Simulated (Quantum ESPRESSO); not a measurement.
# Infrared spectrum of BaZrO₃ from first principles

BaZrO₃ in the cubic space group Pm3̄m, with a = 4.145 Å. The modes were computed with LDA in Quantum ESPRESSO (a plane-wave cutoff of 980 eV and 6 × 6 × 6 k-points), at the computed lattice constants. Each line is drawn with a width of 12 cm⁻¹, chosen for the plot; the lines are those of transverse modes, and the longitudinal ones of polar modes lie higher.

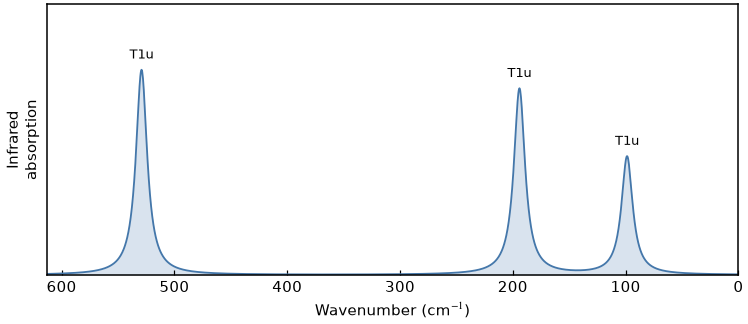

The primitive cell has five atoms, so there are 12 optical modes at the zone centre; they fall on four frequencies. The strongest infrared line is the T1u one at 529.1 cm⁻¹.

Wall times in the study that this comes from, which may hold more runs than are used here (LDA, BaZrO3, 5 atoms, k-mesh 6×6×6, cutoff 72 Ry), on shared hosts:

| program | run | hardware | wall time |
| --- | --- | --- | --- |
| Quantum ESPRESSO's pw.x | SCF | 8 MPI ranks of Arm Neoverse V2 | 9.7 s |
| Quantum ESPRESSO's ph.x | phonons by linear response | 8 MPI ranks of Arm Neoverse V2 | 12 min |
| Quantum ESPRESSO's dynmat.x | zone-centre modes, IR and Raman | 1 thread of Arm Neoverse V2 | 0.47 s |

Each time is that of one step. Some steps read the files of earlier runs, which need not all be listed here.

[This study's Quantum ESPRESSO runs used a patched development version (8.0dev).]
